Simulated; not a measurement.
# Polarisability and absorbance of two-dimensional MoSe2 (model structure), part 2 of 2

Wanted: the polarisability per area and the absorbance of a MoSe2 (model structure) sheet. The structure is a model built here, which may or may not match a known phase.

DFT, PBE, plane-wave PAW, default files, scalar-relativistic, independent-particle optical response without local fields.

So far: Set-up; Relaxation.

## (3) Ground state and bands

The self-consistent density comes first; it also tells whether there is a gap, which decides the occupations and the need for a Drude term.

This step: DFT, PBE, plane-wave PAW, default files, scalar-relativistic, ground state.

The cell differs from the one that the last finished run ended in (c 30.419 → 18.340 Å).

input.yaml

```yaml
crystal:
  lattice:
    - [3.3198958009, 0.0, 0.0]
    - [1.6599479004, 2.8751141015, 0.0]
    - [0.0, 0.0, 18.34]
  atoms:
    - { symbol: Mo, position: [0.6666666667, 0.6666666667, 0.5000006834] }
    - { symbol: Se, position: [0.0, 0.0, 0.4090021179] }
    - { symbol: Se, position: [0.0, 0.0, 0.5909978821] }
kpoints:
  mp_grid: { grid: [8, 8, 1] }
  band_path:
    path:
      - [0.0, 0.0, 0.0]
      - [0.0, -0.5, 0.0]
      - [0.33333333, -0.33333333, 0.0]
      - [0.0, 0.0, 0.0]
    npoints: 20
scf:
  occupations: { method: fermi_dirac, width: 0.05 }
  n_extra_bands: 7
hamiltonian:
  xc: pbe
  pseudopotentials: { kind: paw }
output:
  forces: true
  stress: true
  populations: true
  write_bands: true
  write_density: true
  write_potential: true
  elf: true
  volumetric_format: npy
```

Launch:

```console
dft run input.yaml --threads 4 --pin off --max-ram 8192MiB --backend cpu --events-out ev --progress --plain --runs-dir out
```

Numbers of over 12 decimals in the logs are rounded to 6 here.

Log:

```text
Warning: the atoms were moved onto the symmetric positions of the space group found under crystal.symmetry.tolerance 1.0e-5 (fractional; no operation is sought that the atoms, as they stand in a round, miss by more than twice it, and no atom is moved by as much as it), and the run uses the moved positions. Before a round's move an operation carried an atom to 1.67e-5 Å from where it should land, the largest such dist [...]
[...]
Crystal: 3 atoms, lattice volume = 175.057 Å³
Basis set: ecut = 420 eV, 3457 PW (Γ), exchange–correlation on 48×48×250 points (8 copies of the dense FFT grid, shifted against one another)
Bands: 30, of which v1, the nominal top of the filled ones, is band 23 counted from 1 (22 counted from 0)
Symmetry: 12 space group operations
[...]
k-points: 10 of 64 (time reversal used)
[...]
SCF iter   1: F=—  HF=-15896.219652 eV  |F-HF|=—  |Δ(HF+E_count)|=         —  Δρ=2.87e-3  dr2=5.22e-3  ethr=1.77e-3  ⟨swp⟩=8.5  Hψ=1413  notcnv=0
[...]
SCF iter   7: F=-15896.226446 eV  HF=-15896.226446 eV  |F-HF|=1.91e-8  |Δ(HF+E_count)|=   3.25e-7  Δρ=3.01e-6  dr2=9.64e-9  ethr=2.17e-10  ⟨swp⟩=16.3  Hψ=2467  notcnv=0
SCF 1 converged in 7 iterations: F = -15896.226446 eV  dr2 = 9.64e-9
[...]
NSCF: frozen V_eff on 61 k-points
WARN: The output density's exchange-correlation potential varies sharply where the density is thin. Do not read a vacuum level from v_tot or v_xc, or from such a field of the output density. On a cell that repeats whose density bears no net charge and no dipole along the vacuum's axis use v_es (v_loc + v_h of the components); under efield.dipole_correction with no amplitude use v_es + v_field, which holds any externa [...]
SCF converged after 7 iterations
Free energy (F): -15896.226446 eV
[...]
Internal energy: -15896.226446 eV  (E = F + TS)
E sigma→0 (E₀):  -15896.226446 eV
Entropy (-TS):   -0.000000 eV (-0.000 meV/atom)
Fermi energy:    1.422663 eV
[...]
--- Forces (eV/Å), atoms counted from 1 ---
  atom   1  Mo     0.00000000    -0.00000000     0.00000000
  atom   2  Se    -0.00000000     0.00000000     0.00005676
  atom   3  Se    -0.00000000     0.00000000    -0.00005676
  max |Σ_I F_I| component: 1.62e-17 eV/Å
--- Stress (GPa, compression-positive) ---
        0.000505       0.000000       0.000000
        0.000000       0.000505       0.000000
        0.000000       0.000000      -0.000290
  P = ⅓ Tr σ = 0.0002 GPa (0.002 kbar)
--- Band table (eV; the first three rows and the last of 10) ---
  k-point 0: bands = [... 19 lower, -1.1297, -0.4647, -0.4647, 0.4368, 3.5149, 3.5149, 3.7491, 3.7491, ... 3 higher]
  k-point 1: bands = [... 19 lower, -1.2336, -0.7844, -0.2716, 0.3489, 3.0164, 3.0674, 3.4541, 3.8074, ... 3 higher]
  k-point 2: bands = [... 19 lower, -1.3955, -0.7171, -0.6444, -0.0871, 2.5140, 2.9156, 3.1999, 4.2989, ... 3 higher]
  k-point 9: bands = [... 19 lower, -2.4451, -2.2656, -1.3183, 0.5833, 2.2761, 3.3779, 3.5619, 4.9068, ... 3 higher]
--- Löwdin populations: 3 sites ---
  site symbol       q [e]
     0     Mo     13.7425
     1     Se     16.0434
     2     Se     16.0434
  spilling = 0.003711 (of n_electrons = 46.000000)
```

Run time: 2.4 s. Hardware: 4 threads of Intel Xeon 6975P-C (Granite Rapids), shared host; peak memory 0.58 GiB.

The column dr2 measures how far the density is from self-consistency, as an energy; F and HF (Harris–Foulkes) agree once it is small.

This step gave:

```
free energy                  : -15896.2264 eV
Fermi energy                 : 1.423 eV
gap by band count            : 1.693 eV
electrons                    : 46
symmetry operations          : 12
gap on the path              : 1.448 eV
least direct gap on the path : 1.448 eV
```

There is a gap, 1.45 eV on the path, so no carriers' term is needed.

The electronic bands at the labelled points (eV, zero at the Fermi level; v1 is the highest filled band, c1 the lowest empty one):

```
point     v4     v3     v2     v1    c1    c2    c3    c4
    Γ  -2.55  -1.89  -1.89  -0.99  2.09  2.09  2.33  2.33
    M  -3.48  -2.61  -1.43  -1.41  1.13  1.55  2.78  3.26
    K  -4.12  -3.64  -2.84  -0.73  0.71  1.85  2.31  3.59
    Γ  -2.55  -1.89  -1.89  -0.99  2.09  2.09  2.33  2.33
```

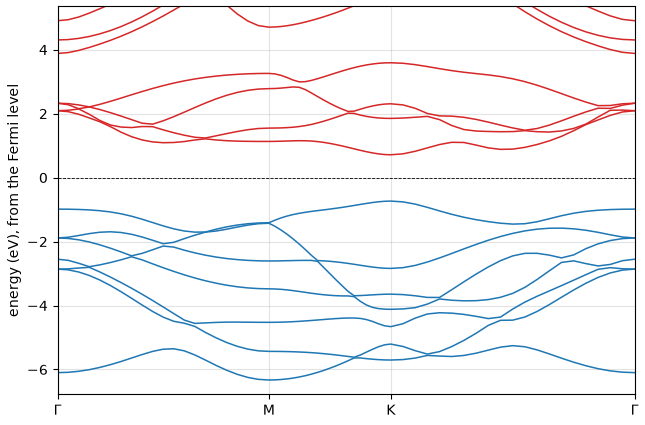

Electronic bands along the path; lines of filled and empty bands in two colours.

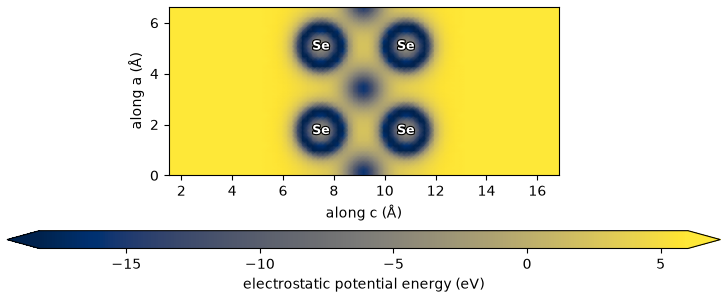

Electrostatic potential energy in the ca plane at fractional y = 1.000, with atoms of Se within 0.2 Å of it. With pseudopotentials it is smooth inside the atoms' cores, unlike the true potential. The map starts off the cell's origin, so that atoms lie inside it. The far vacuum is left out of the map.

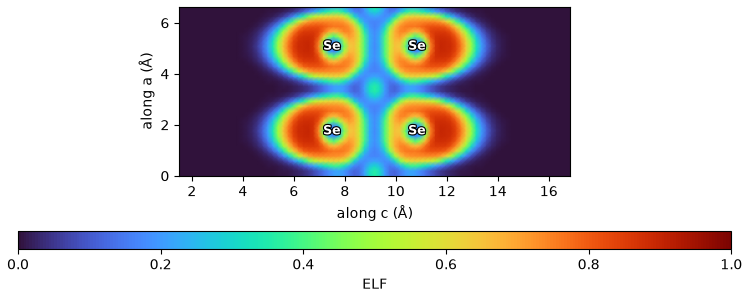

ELF in the ca plane at fractional y = 1.000, with atoms of Se within 0.2 Å of it. It is the smooth field of the valence electrons, not physical close to the nuclei. The map starts off the cell's origin, so that atoms lie inside it. The far vacuum is left out of the map.

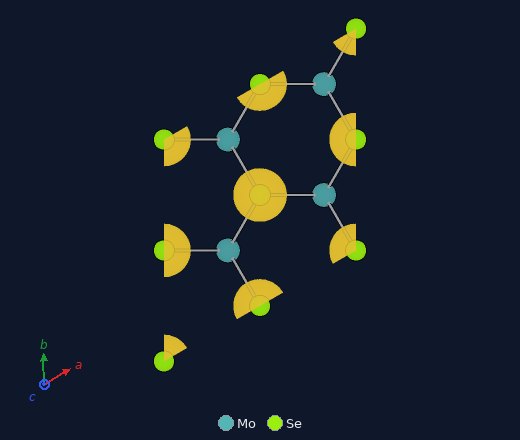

Surface of ELF = 0.81. 2×2×1 cells are drawn. Bonds to atoms that aren't drawn are left out.

## (4) Spectrum

With the density converged, the vertical transitions are summed over the zone.

This step: DFT, PBE, plane-wave PAW, default files, scalar-relativistic, independent-particle optical response without local fields.

input.yaml, the sections that differ from step 3:

```yaml
kpoints:
  mp_grid: { grid: [8, 8, 1] }
scf:
  occupations: { method: fixed }
output:
  optics:
    e_range: [0, 15]
    de: 0.05
    sigma: 0.2
    nscf_kmesh: { grid: [21, 21, 1] }
    bands: { spectra_wanted_up_to: 15 }
# crystal, hamiltonian: as in step 3
```

Log:

```text
[...]
Crystal: 3 atoms, lattice volume = 175.057 Å³
Basis set: ecut = 420 eV, 3457 PW (Γ)
Bands: 28, of which v1, the nominal top of the filled ones, is band 23 counted from 1 (22 counted from 0)
Symmetry: 12 space group operations
[...]
k-points: 10 of 64 (time reversal used)
[...]
SCF iter   1: F=—  HF=-15896.219689 eV  |F-HF|=—  |Δ(HF+E_count)|=         —  Δρ=2.88e-3  dr2=5.01e-3  ethr=1.77e-3  ⟨swp⟩=5.1  Hψ=1059  notcnv=0  defer=22
[...]
SCF iter  10: F=-15896.226465 eV  HF=-15896.226465 eV  |F-HF|=3.64e-12  |Δ(HF+E_count)|=  1.64e-11  Δρ=2.45e-8  dr2=1.82e-12  ethr=1.00e-12  ⟨swp⟩=11.7  Hψ=1104  notcnv=0
SCF 1 converged in 10 iterations: F = -15896.226465 eV  dr2 = 1.82e-12
[...]
output.optics: what the bands over the 64 summed would add to eps1, eps2 and the energy-loss function is held between a lower and an upper bound (8 Lanczos steps). eps1, eps2 and their loss function (loss_summed_bands) are given on every row as the summed bands alone make them. Along an axis, on a row where the two bounds hold the loss function to about 1 % of the greater of itself and 0.5 % of |1/eps|, its cell (loss_completed) is given, with the completed eps1 and eps2 that it is formed of (a cell that is left empty reads nan in the table and null in the record). The two bounds hold it so along every axis on all 301 rows up to 15.000 eV. [rest of the remark cut]
SCF converged after 10 iterations
Free energy (F): -15896.226465 eV
[...]
Internal energy: -15896.226465 eV  (E = F + TS)
E sigma→0 (E₀):  -15896.226465 eV
Fermi energy:    0.583393 eV
[...]
--- Band table (eV; the first three rows and the last of 10) ---
  k-point 0: bands = [... 19 lower, -1.1296, -0.4645, -0.4645, 0.4369, 3.5151, 3.5151, 3.7493, 3.7493, ... 1 higher]
  k-point 1: bands = [... 19 lower, -1.2335, -0.7842, -0.2715, 0.3490, 3.0165, 3.0675, 3.4542, 3.8076, ... 1 higher]
  k-point 2: bands = [... 19 lower, -1.3953, -0.7170, -0.6443, -0.0869, 2.5142, 2.9157, 3.2001, 4.2990, ... 1 higher]
  k-point 9: bands = [... 19 lower, -2.4449, -2.2654, -1.3181, 0.5834, 2.2762, 3.3780, 3.5620, 4.9070, ... 1 higher]
```

The job ended after 20 s (4 threads; peak memory 1.3 GiB; 75 s of CPU time).

Read-outs, printed or worked out from the files:

- static polarisability along x: 8.491 Å
- onset (0.5 % absorbance, or the direct gap if higher): 1.448 eV
- strongest absorbance peak: 3.135 eV
- peak absorbance: 20.30 %
- least direct gap on the mesh: 1.448 eV
- bands summed: 64
- spectra valid up to: 21.21 eV
- program's estimate of the k-sum error in Im epsilon: 0.68 %
- electrons in the f-sum: 22.12

The absorbance of the free sheet, E ∥ x or y has structure finer than the step of the table below, so its rows give means over 1 eV, whole bins alone (the curve runs from 0 to 15 eV). Peaks (eV: height): 2.5: 19.9, 3.1: 20.3, 4.0: 19.1, 5.8: 16.9, 9.8: 17.0.

Table of absorbance of the free sheet, E ∥ x or y by photon energy; means over each step:

```csv
photon energy (eV),"absorbance of the free sheet, E ∥ x or y (%)"
1,0.380
2,9.44
3,17.4
4,16.4
5,14.6
6,12.7
7,6.50
8,6.50
9,9.71
10,15.4
11,13.5
12,10.2
13,8.70
14,7.79
```

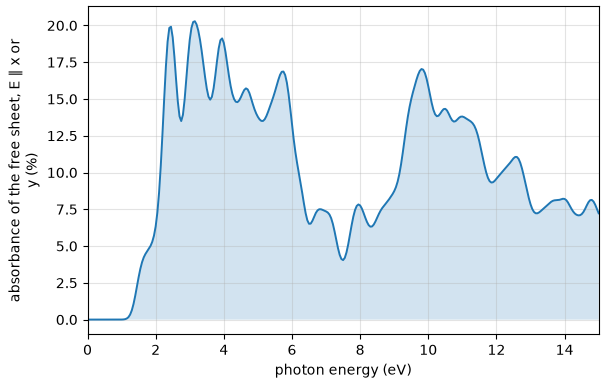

Absorbance of the free sheet, E ∥ x or y against photon energy.

The Im polarisability per area, E ∥ x or y has structure finer than the step of the table below, so its rows give means over 0.5 eV, whole bins alone (the curve runs from 0 to 15 eV). Peaks (eV: height): 2.40: 16.5, 3.10: 13.1, 9.80: 3.33.

Table of Im polarisability per area, E ∥ x or y by photon energy; means over each step:

```csv
photon energy (eV),"Im polarisability per area, E ∥ x or y (Å)"
0.5,0
1.0,0.0579
1.5,2.81
2.0,6.48
2.5,13.4
3.0,11.6
3.5,9.09
4.0,8.58
4.5,6.33
5.0,5.19
5.5,5.29
6.0,4.11
6.5,1.91
7.0,1.74
7.5,1.07
8.0,1.54
8.5,1.39
9.0,1.73
9.5,2.87
10.0,2.95
10.5,2.45
11.0,2.28
11.5,1.86
12.0,1.41
12.5,1.52
13.0,1.09
13.5,0.984
14.0,0.980
14.5,0.869
```

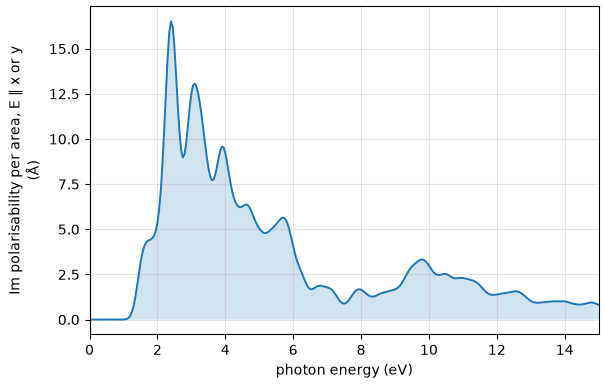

Im polarisability per area, E ∥ x or y against photon energy.

The Re polarisability per area, E ∥ x or y by photon energy:

```csv
photon energy (eV),"Re polarisability per area, E ∥ x or y (Å)"
0,8.49
1,9.98
2,13.9
3,5.26
4,-1.19
5,-1.72
6,-3.69
7,-1.62
8,-0.502
9,0.451
10,-0.972
11,-1.19
12,-1.22
13,-1.46
14,-1.14
15,-1.20
```

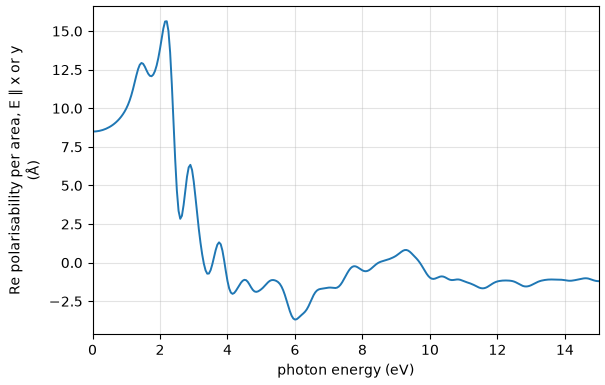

Re polarisability per area, E ∥ x or y, plotted against photon energy.

## (5) Static response with local fields

Perturbation theory gives the static response with local fields and the functional's kernel, and it needs no empty bands.

This step: DFT, PBE, plane-wave PAW, default files, scalar-relativistic, static field response by perturbation theory with local fields.

input.yaml, the sections that differ from step 4:

```yaml
crystal:
  lattice:
    - [3.3198958009, 0.0, 0.0]
    - [1.6599479004, 2.8751141015, 0.0]
    - [0.0, 0.0, 18.34]
  atoms:
    - { symbol: Mo, position: [0.6666666667, 0.6666666667, 0.5000006834] }
    - { symbol: Se, position: [0.0, 0.0, 0.4090021179] }
    - { symbol: Se, position: [0.0, 0.0, 0.5909978821] }
  periodic: [true, true, false]
dielectric: {}
# kpoints, scf, hamiltonian: as in step 4
# output: removed
```

Log:

```text
[...]
Warning: crystal.symmetry: narrowed to the stabiliser of the run's FFT grids — unitary ops 12 → 6. A dielectric: run reduces its k-points by its symmetry operations and, unless it solves one direction alone, fills in the field directions that it does not solve by them, which is exact only for operations that map its FFT grids onto themselves: under any other, a row that it fills in would bear another direction's share of the grids' error, or an atom's Born charges a like atom's. Excluded: 6 operations. The run can therefore solve more perturbations, solve them on more k-points, or both, and cost more. [rest of the remark cut]
[...]
Crystal: 3 atoms, lattice volume = 290.892 Å³
Basis set: ecut = 420 eV, 5777 PW (Γ), exchange–correlation on 48×48×432 points (8 copies of the dense FFT grid, shifted against one another)
Bands: 28, of which v1, the nominal top of the filled ones, is band 23 counted from 1 (22 counted from 0)
Symmetry: 12 space group operations
k-points: 21 of 64 (irreducible under 2 space group operations, time reversal used)
[...]
SCF iter   1: F=—  HF=-15896.220422 eV  |F-HF|=—  |Δ(HF+E_count)|=         —  Δρ=2.23e-3  dr2=5.77e-3  ethr=1.77e-3  ⟨swp⟩=7.1  Hψ=2653  notcnv=0  defer=63
[...]
SCF iter   9: F=-15896.226447 eV  HF=-15896.226447 eV  |F-HF|=5.29e-10  |Δ(HF+E_count)|=   7.84e-9  Δρ=1.02e-7  dr2=2.75e-11  ethr=1.00e-12  ⟨swp⟩=17.9  Hψ=3908  notcnv=0
SCF 1 converged in 9 iterations: F = -15896.226447 eV  dr2 = 2.75e-11
[...]
DFPT response loops at Γ: preconditioner auto → none (the input reference at scf.mixing.eps_inf says where Resta's filter doesn't serve); β = 0.50; Broyden in place of MSR1
── the response to a field inside a basis, on 10×10×1 k-points: an SCF that follows is theirs, and a resumed run solves both again ──
Bands: 24, of which v1, the nominal top of the filled ones, is band 23 counted from 1 (22 counted from 0)
k-points: 30
[...]
Eigensolver: Dense (30 Hₖ)
SCF iter   1: F=—  HF=-15896.213668 eV  |F-HF|=—  |Δ(HF+E_count)|=         —  Δρ=8.43e-5  dr2=4.00e-6  ethr=1.00e-1
[...]
SCF iter   5: F=-15896.213676 eV  HF=-15896.213676 eV  |F-HF|=8.80e-10  |Δ(HF+E_count)|=   1.26e-9  Δρ=1.19e-6  dr2=4.73e-9  ethr=2.81e-10
SCF 1 converged in 5 iterations: F = -15896.213676 eV  dr2 = 4.73e-9
[...]
SCF converged after 9 iterations
Free energy (F): -15896.226447 eV
[...]
Internal energy: -15896.226447 eV  (E = F + TS)
E sigma→0 (E₀):  -15896.226447 eV
Fermi energy:    -5.425401 eV
[...]
--- Band table (eV; the first three rows and the last of 21) ---
  k-point 0: bands = [... 19 lower, -7.1384, -6.4733, -6.4733, -5.5719, -2.4937, -2.4937, -2.2595, -2.2595, ... 1 higher]
  k-point 1: bands = [... 19 lower, -7.2423, -6.7930, -6.2803, -5.6598, -2.9923, -2.9413, -2.5546, -2.2012, ... 1 higher]
  k-point 2: bands = [... 19 lower, -7.4041, -6.7258, -6.6531, -6.0957, -3.4946, -3.0931, -2.8088, -1.7097, ... 1 higher]
  k-point 20: bands = [... 19 lower, -8.4196, -8.0912, -6.9578, -5.7343, -3.4825, -2.9575, -2.6639, -1.2411, ... 1 higher]
--- Dielectric response (ions clamped): 3 representative field directions + reference, inside a basis on a mesh of 100 k-points (Σ response iterations 15) ---
  ε∞ (high-frequency dielectric tensor):
        4.322223    -0.000000     0.000000
       -0.000000     4.322223     0.000000
        0.000000     0.000000     1.182809
  α∞ (the layer's polarisability for a field applied outside it; Å, Gaussian; ε∞ is over the cell's 30.476 Å):
        8.056960    -0.000000     0.000000
       -0.000000     8.056960     0.000000
        0.000000     0.000000     0.443344
  Born effective charges Z* (e; rows j = field, columns β = displacement):
    site 0:
        -1.75921    0.00000    0.00000
         0.00000   -1.75921    0.00000
        -0.00000    0.00000   -0.10079
    site 1:
         0.87961   -0.00000    0.00000
        -0.00000    0.87961   -0.00000
         0.00000   -0.00000    0.05040
    site 2:
         0.87961   -0.00000   -0.00000
        -0.00000    0.87961   -0.00000
        -0.00000    0.00000    0.05040
  Z* charge neutrality: 2.022e-3 e pre-enforcement
  solved inside a basis spanned on kpoints, on 10×10×1 k-points transformed towards the longest dipole: ε∞ is read to err by 1.5e-2, Z* by 1.7e-2 e (field_mesh: kpoints solves on kpoints); Z* is corrected for what the basis lacks
```

It took 25 s on 4 threads; peak memory 1.3 GiB.

Read-outs, printed or worked out from the files:

- static polarisability along x: 8.057 Å

Polarisability per area with local fields (Å):

```
8.06 0.00 0.00
0.00 8.06 0.00
0.00 0.00 0.44
```

Diagonal elements. Born, by row:

```
atom  Z*xx (e)  Z*yy (e)  Z*zz (e)
 Mo1    -1.759    -1.759    -0.101
 Se2      0.88      0.88      0.05
 Se3      0.88      0.88      0.05
```

The principal values of the polarisability per area with local fields are 0.44, 8.06 and 8.06 Å.

## (6) Summary of results

| Property | Result |
| --- | --- |
| gap on the path | 1.45 eV |
| least direct gap on the path | 1.45 eV |
| static polarisability along x | 8.49 Å |
| onset (0.5 % absorbance, or the direct gap if higher) | 1.45 eV |
| strongest absorbance peak | 3.13 eV |
| peak absorbance | 20.3 % |
| static polarisability along x (static response with local fields) | 8.06 Å |

What this shows: At this level (PBE, independent particles) the MoSe2 sheet has a static in-plane polarisability of 8.49 Å (8.06 Å with local fields) and absorbs 15.0 % of green light at normal incidence. The gap on the path is direct, 1.45 eV. Lines 0.2 eV wide carry a tail of absorption under the direct gap, past the threshold already at 1.28 eV. In the base run the highest peak of the absorbance is 20.3 % of normally incident light, at 3.13 eV (E ∥ x, up to 15 eV). With local fields and the functional's kernel the static response is 8.06 against 8.49 for independent particles (-5 %). In the base spectrum excitons and phonon-assisted transitions are missing, and so are local fields; PBE gaps are as a rule too small, which pulls the onset down and the polarisability up. In the base run ε includes the program's bounded estimate of what the bands above those summed add. In the base run the cell is 18.3 Å high, and the in-plane polarisability is (ε − 1) times that height over 4π; a run in another cell uses its own height.

[Logs are printed without paths, hosts, clocks, repeated set-up lines and the standing remarks that a program may print on its own settings, such as how far it seeks lower states.]

[Hosts, paths, dates, database ids (printed as entryN), source tags and the programs' standing remarks are cut or masked in the printed files.]
